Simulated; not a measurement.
# Pb3Au: a trial structure relaxed, part 2 of 3

Aim: relax a trial structure of Pb3Au and see where it ends.

DFT PBE, scalar-relativistic, plane waves, PAW. Earlier steps stand in the parts before.

## Step 6: Rough relaxation on the coarse mesh (after the kick)

Input file input.yaml:

```yaml
crystal:
  lattice:
    - [3.181798753, -3.9246968952, 0.0]
    - [3.181798753, 3.9246968952, 0.0]
    - [0.0, 0.0, 9.2938878987]
  atoms:
    - { symbol: Pb, position: [0.9243929972, 0.3561107149, 0.4855555562] }
    - { symbol: Pb, position: [0.0756070028, 0.6438892851, 0.9855555562] }
    - { symbol: Pb, position: [0.3561107149, 0.9243929972, 0.5144444438] }
    - { symbol: Pb, position: [0.6438892851, 0.0756070028, 0.0144444438] }
    - { symbol: Pb, position: [0.5149058492, 0.4850941508, 0.75] }
    - { symbol: Pb, position: [0.4850941508, 0.5149058492, 0.25] }
    - { symbol: Au, position: [0.0245038845, 0.9754961155, 0.25] }
    - { symbol: Au, position: [0.9754961155, 0.0245038845, 0.75] }
basis:
  ecutwfc: 420
kpoints:
  mp_grid: { grid: [4, 4, 2] }
hamiltonian:
  xc: pbe
scf:
  occupations: { method: gaussian, width: 0.1 }
  lower_state_search: "off"
output:
  forces: true
  stress: true
  eigenvalues: true
relax:
  adjacent_minimum: "off"
  f_tol: 0.04
  max_steps: 70
  cell: { stress_tol: 0.4 }
```

The run is started by

```sh
$ dft run input.yaml --threads 1 --pin off --max-ram 2048MiB --backend cpu --events-out ev --progress --plain --runs-dir out
```

Standard output:

```text
Warning: RAYON_NUM_THREADS=1 ignored (pool sized by the plan → 1); use --threads N
Engine: dft, aarch64-unknown-linux-gnu
Pseudopotentials: kind: paw
Pseudopotential: Pb, paw, valence charge 14, recommended cutoff 420 eV (normal), Pb.paw
Pseudopotential: Au, paw, valence charge 19, recommended cutoff 420 eV (normal), Au.paw
Functional definition: PBE
  parameter kappa = 0.804
  parameter beta = 0.06672455060314922
  exchange = pbe_x(kappa = kappa, mu = beta*pi^2/3)
  correlation = pbe_c(beta = beta)
Crystal: 8 atoms, lattice volume = 232.117 Å³
Basis set: ecut = 420 eV, 4565 PW (Γ), exchange–correlation on 72×72×128 points (8 copies of the dense FFT grid, shifted against one another)
Bands: 74, of which v1, the nominal top of the filled ones, is band 61 counted from 1 (60 counted from 0)
Symmetry: 4 space group operations
Space group: C2221 (ITA 20), of the structure as read, at distance tolerance 6.1e-5 Å
k-points: 14 of 32
Non-local potential: Pb, projectors of the file, l = 0: 2, l = 1: 2, l = 2: 2, l = 3: 2
Non-local potential: Au, projectors of the file, l = 0: 3, l = 1: 2, l = 2: 2, l = 3: 1
PAW form: soft (Blöchl's): semilocal exchange-correlation on the pseudo side does not see the compensation charge
PAW one-centre angular grid: Pb, 590 points (default); XC on 64 Gauss nodes
PAW one-centre angular grid: Au, 590 points (default); XC on 64 Gauss nodes
Initial density: superposition of atomic densities (neutral atoms: chi_scale 0, normalization atom), corrected by the library's trained network
Initial wavefunctions: pseudopotential atomic-orbital guess
Functional: x = pbe(κ = 0.804, μ = 0.2195149727645171), c = pbe(β = 0.06672455060314922)
SCF iter   1: F=—  HF=-97736.918144 eV  |F-HF|=—  |Δ(HF+E_count)|=         —  Δρ=1.61e-3  dr2=8.85e-3  ethr=1.77e-3  ⟨swp⟩=7.9  Hψ=4511  notcnv=0  defer=23
preconditioner: auto → Kerker (q_TF=auto, 2.451 Å⁻¹)  [metal: Δε(μ)=0.023 eV  Ē_g=14.590 eV  σ=0.100 eV  W_gap=0.13  n_scr=54 (ndim 8)  ℏωp=25.1 eV  f_vac=0.000  D(μ)=4.42/eV (n_scr^D=30)]
SCF iter   2: F=—  HF=-97736.920049 eV  |F-HF|=—  |Δ(HF+E_count)|=   1.90e-3  Δρ=1.07e-3  dr2=4.57e-3  ethr=7.26e-6  ⟨swp⟩=2.5  Hψ=1826  notcnv=0  defer=25
SCF iter   3: F=—  HF=-97736.919179 eV  |F-HF|=—  |Δ(HF+E_count)|=   8.70e-4  Δρ=2.15e-4  dr2=1.64e-4  ethr=3.74e-6  ⟨swp⟩=2.0  Hψ=1274  notcnv=0  defer=25
SCF iter   4: F=—  HF=-97736.919176 eV  |F-HF|=—  |Δ(HF+E_count)|=   3.50e-6  Δρ=9.08e-5  dr2=3.65e-5  ethr=1.34e-7  ⟨swp⟩=2.8  Hψ=1716  notcnv=0  defer=25
SCF iter   5: F=—  HF=-97736.919321 eV  |F-HF|=—  |Δ(HF+E_count)|=   1.45e-4  Δρ=3.51e-5  dr2=6.10e-6  ethr=2.99e-8  ⟨swp⟩=2.0  Hψ=1227  notcnv=0  defer=25
SCF iter   6: F=—  HF=-97736.919321 eV  |F-HF|=—  |Δ(HF+E_count)|=   3.85e-7  Δρ=1.68e-5  dr2=1.21e-6  ethr=5.00e-9  ⟨swp⟩=2.0  Hψ=1308  notcnv=0  defer=25
SCF iter   7: F=—  HF=-97736.919321 eV  |F-HF|=—  |Δ(HF+E_count)|=   8.28e-9  Δρ=5.52e-6  dr2=1.35e-7  ethr=9.92e-10  ⟨swp⟩=2.3  Hψ=1535  notcnv=0  defer=25
SCF iter   8: F=-97736.919321 eV  HF=-97736.919321 eV  |F-HF|=3.61e-9  |Δ(HF+E_count)|=   8.03e-9  Δρ=1.88e-6  dr2=1.62e-8  ethr=8.20e-11  ⟨swp⟩=10.4  Hψ=4797  notcnv=0
SCF 1 converged in 8 iterations: F = -97736.919321 eV  dr2 = 1.62e-8
relax step   1: F+E_penalty+E_count = -97736.91932099 eV  Δ(F+E_penalty+E_count) = +0.000e0 eV  max|allowed force component| = 9.771e-2 eV/Å  Δτ_max = 0.0000 Å  P = +0.276 GPa  Ω = 232.117 Å³  (8 SCF iters, dr2 threshold 1.00e-7 eV, accepted)
Crystal: 8 atoms, lattice volume = 235.490 Å³
Basis set: ecut = 420 eV, 4633 PW (Γ), exchange–correlation on 72×72×128 points (8 copies of the dense FFT grid, shifted against one another)
Initial density: handed on by an earlier stage of this run
Initial wavefunctions: those handed on with the density
iter 1 solved again at ethr=9.96e-6 eV; its pass at ethr=3.10e-3 eV (dr2=1.22e-2 eV) is discarded
SCF iter   1: F=—  HF=-97736.955042 eV  |F-HF|=—  |Δ(HF+E_count)|=         —  Δρ=2.09e-3  dr2=1.23e-2  ethr=9.96e-6  ⟨swp⟩=2.9  Hψ=5860  notcnv=0
preconditioner: auto → Kerker (q_TF=auto, 2.445 Å⁻¹)  [metal: Δε(μ)=0.034 eV  Ē_g=14.567 eV  σ=0.100 eV  W_gap=0.19  n_scr=54 (ndim 8)  ℏωp=24.9 eV  f_vac=0.001  D(μ)=4.23/eV (n_scr^D=22)]
SCF iter   2: F=—  HF=-97736.952618 eV  |F-HF|=—  |Δ(HF+E_count)|=   2.42e-3  Δρ=1.13e-3  dr2=3.58e-3  ethr=9.96e-6  ⟨swp⟩=2.0  Hψ=1163  notcnv=0
SCF iter   3: F=—  HF=-97736.951743 eV  |F-HF|=—  |Δ(HF+E_count)|=   8.75e-4  Δρ=1.89e-4  dr2=1.91e-4  ethr=2.94e-6  ⟨swp⟩=2.0  Hψ=1272  notcnv=0
SCF iter   4: F=—  HF=-97736.951856 eV  |F-HF|=—  |Δ(HF+E_count)|=   1.13e-4  Δρ=8.85e-5  dr2=3.07e-5  ethr=1.57e-7  ⟨swp⟩=2.0  Hψ=1649  notcnv=0
SCF iter   5: F=—  HF=-97736.951852 eV  |F-HF|=—  |Δ(HF+E_count)|=   3.47e-6  Δρ=2.55e-5  dr2=3.35e-6  ethr=2.52e-8  ⟨swp⟩=2.0  Hψ=1790  notcnv=0
SCF iter   6: F=-97736.951852 eV  HF=-97736.951852 eV  |F-HF|=2.34e-8  |Δ(HF+E_count)|=   7.40e-8  Δρ=7.89e-6  dr2=2.96e-7  ethr=6.56e-10  ⟨swp⟩=7.6  Hψ=4377  notcnv=0
SCF 2 converged in 6 iterations: F = -97736.951852 eV  dr2 = 2.96e-7
relax step   2: F+E_penalty+E_count = -97736.95185229 eV  Δ(F+E_penalty+E_count) = -3.253e-2 eV  max|allowed force component| = 3.206e-2 eV/Å  Δτ_max = 0.0545 Å  P = -0.154 GPa  Ω = 235.490 Å³  energy of the carried Pulay correction = -5.451e-4 eV  (6 SCF iters, dr2 threshold 8.00e-7 eV, accepted)
Crystal: 8 atoms, lattice volume = 234.739 Å³
Basis set: ecut = 420 eV, 4589 PW (Γ), exchange–correlation on 72×72×128 points (8 copies of the dense FFT grid, shifted against one another)
iter 1 solved again at ethr=8.21e-6 eV; its pass at ethr=3.10e-3 eV (dr2=1.00e-2 eV) is discarded
SCF iter   1: F=—  HF=-97736.964078 eV  |F-HF|=—  |Δ(HF+E_count)|=         —  Δρ=1.97e-3  dr2=9.55e-3  ethr=8.21e-6  ⟨swp⟩=2.1  Hψ=5172  notcnv=0
preconditioner: auto → Kerker (q_TF=auto, 2.446 Å⁻¹)  [metal: Δε(μ)=0.095 eV  Ē_g=14.591 eV  σ=0.100 eV  W_gap=0.45  n_scr=54 (ndim 8)  ℏωp=25.0 eV  f_vac=0.001  D(μ)=4.17/eV (n_scr^D=22)]
SCF iter   2: F=—  HF=-97736.961971 eV  |F-HF|=—  |Δ(HF+E_count)|=   2.11e-3  Δρ=1.03e-3  dr2=2.42e-3  ethr=7.83e-6  ⟨swp⟩=2.0  Hψ=1189  notcnv=0
SCF iter   3: F=—  HF=-97736.961343 eV  |F-HF|=—  |Δ(HF+E_count)|=   6.29e-4  Δρ=1.91e-4  dr2=8.25e-5  ethr=1.98e-6  ⟨swp⟩=2.0  Hψ=1262  notcnv=0
SCF iter   4: F=—  HF=-97736.961351 eV  |F-HF|=—  |Δ(HF+E_count)|=   8.59e-6  Δρ=7.04e-5  dr2=1.43e-5  ethr=6.76e-8  ⟨swp⟩=2.0  Hψ=1849  notcnv=0
SCF iter   5: F=—  HF=-97736.961365 eV  |F-HF|=—  |Δ(HF+E_count)|=   1.37e-5  Δρ=1.95e-5  dr2=1.37e-6  ethr=1.17e-8  ⟨swp⟩=2.0  Hψ=1263  notcnv=0
SCF iter   6: F=—  HF=-97736.961517 eV  |F-HF|=—  |Δ(HF+E_count)|=   1.52e-4  Δρ=5.55e-6  dr2=1.31e-7  ethr=1.12e-9  ⟨swp⟩=2.0  Hψ=1360  notcnv=0
SCF iter   7: F=—  HF=-97736.961517 eV  |F-HF|=—  |Δ(HF+E_count)|=   1.57e-8  Δρ=1.99e-6  dr2=1.52e-8  ethr=1.08e-10  ⟨swp⟩=3.0  Hψ=1805  notcnv=0
SCF iter   8: F=-97736.961517 eV  HF=-97736.961517 eV  |F-HF|=0.00e0  |Δ(HF+E_count)|=   3.90e-9  Δρ=4.90e-7  dr2=9.96e-10  ethr=4.20e-12  ⟨swp⟩=5.8  Hψ=3657  notcnv=0
SCF 3 converged in 8 iterations: F = -97736.961517 eV  dr2 = 9.96e-10
relax step   3: F+E_penalty+E_count = -97736.96151705 eV  Δ(F+E_penalty+E_count) = -9.665e-3 eV  max|allowed force component| = 3.257e-2 eV/Å  Δτ_max = 0.0594 Å  P = +0.097 GPa  Ω = 234.739 Å³  energy of the carried Pulay correction = -4.244e-4 eV  (8 SCF iters, accepted)
[... 12 lines left out ...]
relax step   4: F+E_penalty+E_count = -97736.96646561 eV  Δ(F+E_penalty+E_count) = -4.949e-3 eV  max|allowed force component| = 3.162e-2 eV/Å  Δτ_max = 0.0587 Å  P = -0.022 GPa  Ω = 235.491 Å³  energy of the carried Pulay correction = -5.453e-4 eV  (7 SCF iters, accepted)
[... 14 lines left out ...]
relax step   5: F+E_penalty+E_count = -97736.97742257 eV  Δ(F+E_penalty+E_count) = -1.096e-2 eV  max|allowed force component| = 9.431e-2 eV/Å  Δτ_max = 0.1076 Å  P = -0.077 GPa  Ω = 235.838 Å³  energy of the carried Pulay correction = -6.009e-4 eV  (9 SCF iters, accepted)
[... 11 lines left out ...]
relax step   6: F+E_penalty+E_count = -97737.00077034 eV  Δ(F+E_penalty+E_count) = -2.335e-2 eV  max|allowed force component| = 1.158e-1 eV/Å  Δτ_max = 0.1474 Å  P = -0.270 GPa  Ω = 236.453 Å³  energy of the carried Pulay correction = -6.993e-4 eV  (6 SCF iters, dr2 threshold 5.56e-7 eV, accepted)
[... 12 lines left out ...]
relax step   7: F+E_penalty+E_count = -97736.97305814 eV  Δ(F+E_penalty+E_count) = +2.771e-2 eV  max|allowed force component| = 2.342e-1 eV/Å  Δτ_max = 0.1980 Å  P = +0.200 GPa  Ω = 234.688 Å³  energy of the carried Pulay correction = -4.163e-4 eV  (7 SCF iters, dr2 threshold 8.00e-7 eV, rejected (line search))
[... 13 lines left out ...]
relax step   8: F+E_penalty+E_count = -97737.01084267 eV  Δ(F+E_penalty+E_count) = -1.007e-2 eV  max|allowed force component| = 3.343e-2 eV/Å  Δτ_max = 0.0581 Å  P = +0.041 GPa  Ω = 235.105 Å³  energy of the carried Pulay correction = -4.833e-4 eV  (8 SCF iters, accepted)
Initial wavefunctions: pseudopotential atomic-orbital guess (no wavefunctions were taken with the density)
iter 1 solved again at ethr=3.05e-8 eV; its pass at ethr=3.10e-3 eV (dr2=3.72e-5 eV) is discarded
SCF iter   1: F=—  HF=-97737.010524 eV  |F-HF|=—  |Δ(HF+E_count)|=         —  Δρ=1.70e-4  dr2=2.44e-6  ethr=3.05e-8  ⟨swp⟩=3.6  Hψ=7551  notcnv=0
preconditioner: auto → Resta (q_TF=auto, 2.446 Å⁻¹)  ε∞=3.9  [insulator: Δε(μ)=0.197 eV  Ē_g=14.600 eV  σ=0.100 eV  W_gap=0.74  n_scr=54 (ndim 8)  ℏωp=24.9 eV  f_vac=0.001  D(μ)=3.04/eV (n_scr^D=16)  ε∞_Penn≈3.9]
SCF iter   2: F=—  HF=-97737.011149 eV  |F-HF|=—  |Δ(HF+E_count)|=   6.25e-4  Δρ=8.60e-5  dr2=6.13e-7  ethr=2.00e-9  ⟨swp⟩=1.5  Hψ=1074  notcnv=0
SCF iter   3: F=—  HF=-97737.011305 eV  |F-HF|=—  |Δ(HF+E_count)|=   1.57e-4  Δρ=2.35e-6  dr2=4.68e-9  ethr=4.20e-12  ⟨swp⟩=6.9  Hψ=5286  notcnv=0
SCF iter   4: F=-97737.011305 eV  HF=-97737.011305 eV  |F-HF|=2.91e-11  |Δ(HF+E_count)|=   6.10e-8  Δρ=7.08e-7  dr2=1.05e-9  ethr=3.84e-12  ⟨swp⟩=2.9  Hψ=3351  notcnv=0
SCF 9 converged in 4 iterations: F = -97737.011305 eV  dr2 = 1.05e-9
relax step   9: F+E_penalty+E_count = -97737.01130530 eV  Δ(F+E_penalty+E_count) = -4.626e-4 eV  max|allowed force component| = 3.339e-2 eV/Å  Δτ_max = 0.0000 Å  P = +0.039 GPa  Ω = 235.105 Å³  stress off target by 1.71e-1 GPa  SCF on the basis re-selected at this cell (its energy is not comparable with the rows above)  (4 SCF iters)
basis re-selected at this cell: Δ(F+E_penalty+E_count) = -4.626e-4 eV, ΔP = -0.002 GPa vs the last step (what re-selecting the basis moved, of the pressure what is left beyond the Pulay correction that the steps carried, after the strain that the cell walked since its last selection, with what the two solves' SCF thresholds leave and, on support functions, any second-order correction that the steps lacked; it is no measure of the basis error at this ecutwfc). This SCF's stress stands 1.71e-1 GPa from its target on what of the cell is left free (relax.cell.stress_tol is 4.00e-1 GPa) and its largest allowed force component is 3.34e-2 eV/Å (relax.f_tol is 4.00e-2 eV/Å): within both
SCF converged after 4 iterations
Free energy (F): -97737.011305 eV
Harris-Foulkes:  -97737.011305 eV  (|F-HF|=2.91e-11)
Internal energy: -97736.996085 eV  (E = F + TS)
E sigma→0 (E₀):  -97737.003695 eV
Entropy (-TS):   -0.015220 eV (-1.903 meV/atom)
Fermi energy:    10.974760 eV
--- Per-component energies (eV) ---
  E_band       = -983.154527
  E_kinetic    = 2942.153967
  E_local      = -11781.797836  (includes V_loc(G=0)·N_el)
  E_nonlocal   = 2244.317604
  E_hartree    = 4846.269778
  E_xc         = -1778.196783
  E_vxc        = -1342.223267  (∫ρ·V_xc dr)
  E_paw        = -81850.196288  (= ΣΔE_a)
  E_vpaw       = -2738.144744  (= ΣTr[D̂ρ^β])
  E_aug_tail   = 0.003199  (compensation charges beyond the density's cutoff)
  E_ewald      = -12359.549727
  E_smearing   = -0.015220  (= −TS)
  E_closure    = -0.000000  (closes the sum)
  Σ components = -97737.011305   (vs F -97737.011305, Δ=0.00e0)
--- Forces (eV/Å), atoms counted from 1 ---
  atom   1  Pb    -0.00082031    -0.00315829    -0.00275219
  atom   2  Pb     0.00082031     0.00315829    -0.00275219
  atom   3  Pb    -0.00082031     0.00315829     0.00275219
  atom   4  Pb     0.00082031    -0.00315829     0.00275219
  atom   5  Pb     0.00000000    -0.02609466     0.00000000
  atom   6  Pb     0.00000000     0.02609466     0.00000000
  atom   7  Au     0.00000000    -0.03338919     0.00000000
  atom   8  Au    -0.00000000     0.03338919    -0.00000000
  max |Σ_I F_I| component: 8.33e-17 eV/Å
--- Stress (GPa, compression-positive) ---
        0.042343       0.000000      -0.000000
        0.000000      -0.096108       0.000000
       -0.000000       0.000000       0.171306
  P = ⅓ Tr σ = 0.0392 GPa (0.392 kbar)
--- Band table (eV; the first three rows and the last of 14) ---
  k-point 0: bands = ["-94.4299", "-94.4299", "-45.9275", "-45.9274", "-45.8764", "-45.8763", "-45.7938", "-45.7938", "-6.1261", "-6.0855", "-6.0799", "-6.0423", "-6.0340", "-6.0205", "-6.0097", "-5.9917", "-5.9882", "-5.9764", "-5.9761", "-5.9547", "-5.8813", "-5.8791", "-5.8510", "-5.8408", "-5.8326", "-5.8095", "-5.8064", "-5.7930", "-5.7739", "-5.7678", "-5.7484", "-5.7439", "-5.7385", "-5.7050", "-5.7044", "-5.7032", "-5.6420", "-5.6168", "-0.0919", "1.3147", "1.9426", "3.7779", "4.1955", "4.3228", "6.4963", "6.6277", "6.6593", "6.7923", "6.9339", "6.9475", "7.0080", "7.0861", "7.3344", "7.5561", "8.7008", "9.1748", "9.4260", "9.4893", "9.6361", "9.9679", "10.2415", "10.9257", "11.2231", "11.6058", "12.7494", "12.9750", "13.4278", "14.0886", "14.1108", "14.2665", "14.9678", "14.9986", "15.2370", "16.1421"]
  k-point 1: bands = ["-94.4299", "-94.4299", "-45.9275", "-45.9275", "-45.8764", "-45.8764", "-45.7938", "-45.7938", "-6.1104", "-6.1104", "-6.0475", "-6.0475", "-6.0212", "-6.0212", "-6.0100", "-6.0100", "-5.9955", "-5.9955", "-5.9733", "-5.9733", "-5.8729", "-5.8729", "-5.8327", "-5.8327", "-5.8180", "-5.8180", "-5.7903", "-5.7903", "-5.7737", "-5.7737", "-5.7598", "-5.7598", "-5.7255", "-5.7255", "-5.7046", "-5.7046", "-5.6260", "-5.6260", "0.3450", "0.3450", "3.1652", "3.1652", "4.3041", "4.3041", "6.6589", "6.6589", "6.7499", "6.7499", "6.8988", "6.8988", "6.9281", "6.9281", "7.1449", "7.1449", "8.5516", "8.5516", "9.5205", "9.5205", "10.3020", "10.3020", "11.3425", "11.3425", "11.9001", "11.9001", "12.1413", "12.1413", "12.6600", "12.6600", "14.6651", "14.6651", "15.0081", "15.0081", "15.9367", "15.9367"]
  k-point 2: bands = ["-94.4299", "-94.4299", "-45.9275", "-45.9274", "-45.8764", "-45.8763", "-45.7938", "-45.7938", "-6.1150", "-6.0748", "-6.0711", "-6.0501", "-6.0304", "-6.0212", "-6.0133", "-5.9933", "-5.9921", "-5.9822", "-5.9553", "-5.9426", "-5.8707", "-5.8703", "-5.8658", "-5.8519", "-5.8378", "-5.8281", "-5.8062", "-5.8032", "-5.7753", "-5.7720", "-5.7378", "-5.7337", "-5.7274", "-5.7252", "-5.7101", "-5.6905", "-5.6447", "-5.6245", "0.2811", "1.6154", "2.2045", "2.9269", "3.7289", "4.1281", "6.4080", "6.5386", "6.5947", "6.8158", "6.8850", "6.9274", "7.0671", "7.1236", "7.3120", "7.4435", "7.6423", "8.4992", "9.3460", "9.8868", "10.0549", "10.4649", "10.8469", "11.3057", "11.4738", "12.1960", "12.5814", "12.8187", "13.4642", "13.8745", "14.4002", "14.7252", "15.1246", "15.4254", "15.8747", "16.1989"]
  k-point 13: bands = ["-94.4299", "-94.4299", "-45.9275", "-45.9275", "-45.8764", "-45.8764", "-45.7938", "-45.7938", "-6.0696", "-6.0696", "-6.0297", "-6.0297", "-6.0206", "-6.0206", "-6.0002", "-6.0002", "-5.9855", "-5.9855", "-5.9404", "-5.9404", "-5.8527", "-5.8527", "-5.8403", "-5.8403", "-5.8314", "-5.8314", "-5.8072", "-5.8072", "-5.7700", "-5.7700", "-5.7551", "-5.7551", "-5.7429", "-5.7429", "-5.7281", "-5.7281", "-5.6960", "-5.6960", "1.8853", "1.8853", "2.5556", "2.5556", "2.9925", "2.9925", "6.5382", "6.5382", "6.7457", "6.7457", "6.9428", "6.9428", "7.1315", "7.1315", "7.1932", "7.1932", "7.6742", "7.6742", "8.3720", "8.3720", "9.6884", "9.6884", "9.7720", "9.7720", "11.3391", "11.3391", "14.4240", "14.4240", "14.4673", "14.4673", "15.9956", "15.9956", "17.1443", "17.1443", "17.3572", "17.3572"]
--- Relaxed structure (8 steps of the walk, 7 accepted, 1 SCFs on fresh bases) ---
  F+E_penalty+E_count = -97737.01130530 eV   max|allowed force component| = 3.339e-2 eV/Å   (the final SCF, on the basis selected at the relaxed cell)
  cell:  # Å, volume = 235.1049 Å³
    - [3.1173717599332424, -4.095283778587004, 0.0]
    - [3.1173717599332424, 4.095283778587004, 0.0]
    - [0.0, 0.0, 9.20786932718397]
  atoms:
    - { symbol: Pb, position: [0.8761464241130774, 0.28841253646323767, 0.46018203391437185] }
    - { symbol: Pb, position: [0.12385357588692247, 0.7115874635367623, 0.9601820339143721] }
    - { symbol: Pb, position: [0.28841253646323767, 0.8761464241130774, 0.539817966085628] }
    - { symbol: Pb, position: [0.7115874635367623, 0.12385357588692247, 0.03981796608562806] }
    - { symbol: Pb, position: [0.54407109170954, 0.4559289082904599, 0.7499999999999999] }
    - { symbol: Pb, position: [0.4559289082904599, 0.54407109170954, 0.25] }
    - { symbol: Au, position: [0.06253958205806459, 0.9374604179419352, 0.25] }
    - { symbol: Au, position: [0.9374604179419352, 0.06253958205806459, 0.7499999999999999] }
```

Run time: 3.7 min. Hardware: 1 thread of Arm Neoverse V1, shared host; peak memory 0.53 GiB.

Relaxation path:

| step | energy from step 1 (eV/cell) | largest force component (eV/Å) | pressure (GPa) | volume (Å³) |
| --- | --- | --- | --- | --- |
| 1 | 0.0000 | 0.0977 | 0.28 | 232.12 |
| 2 | -0.0325 | 0.0321 | -0.15 | 235.49 |
| 3 | -0.0422 | 0.0326 | 0.10 | 234.74 |
| 4 | -0.0471 | 0.0316 | -0.02 | 235.49 |
| 5 | -0.0581 | 0.0943 | -0.08 | 235.84 |
| 6 | -0.0814 | 0.1158 | -0.27 | 236.45 |
| 7 | -0.0537 | 0.2342 | 0.20 | 234.69 |
| 8 | -0.0915 | 0.0334 | 0.04 | 235.10 |
| 9 | -0.0920 | 0.0334 | 0.04 | 235.10 |

Step 1 is the start. Step 9 repeats the geometry before it on a plane-wave basis chosen anew for that cell, so its energy need not be comparable with the rows above. Step 7 was tried and not accepted.

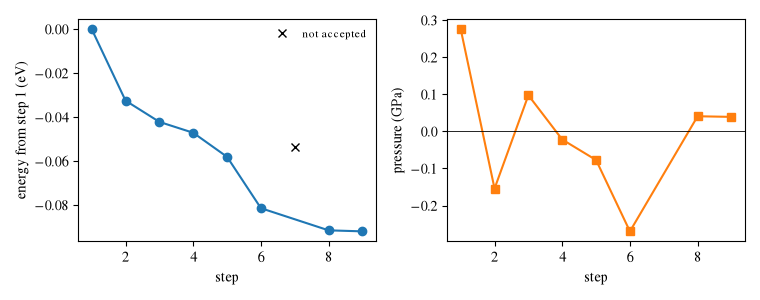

Energy and pressure along the relaxation.

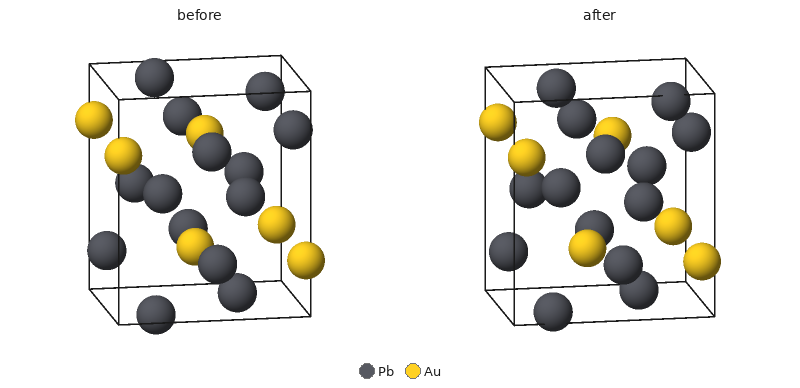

Before and after, at one scale.

Lengths and angles in the start's conventional setting:

|  | before | after | change |
| --- | --- | --- | --- |
| a (Å) | 6.364 | 6.235 | -2.0 % |
| b (Å) | 7.849 | 8.191 | +4.3 % |
| c (Å) | 9.294 | 9.208 | -0.9 % |
| volume (Å³/atom) | 29.01 | 29.39 | +1.3 % |
| shortest distance (Å) | 3.015 | 2.961 | -1.8 % |
| space group (0.01 Å) | C222_1 | C222_1 | same |

The run keeps the 4 symmetry operations of the start, so it could not have lowered the symmetry.

(Continued in part 3 of 3.)
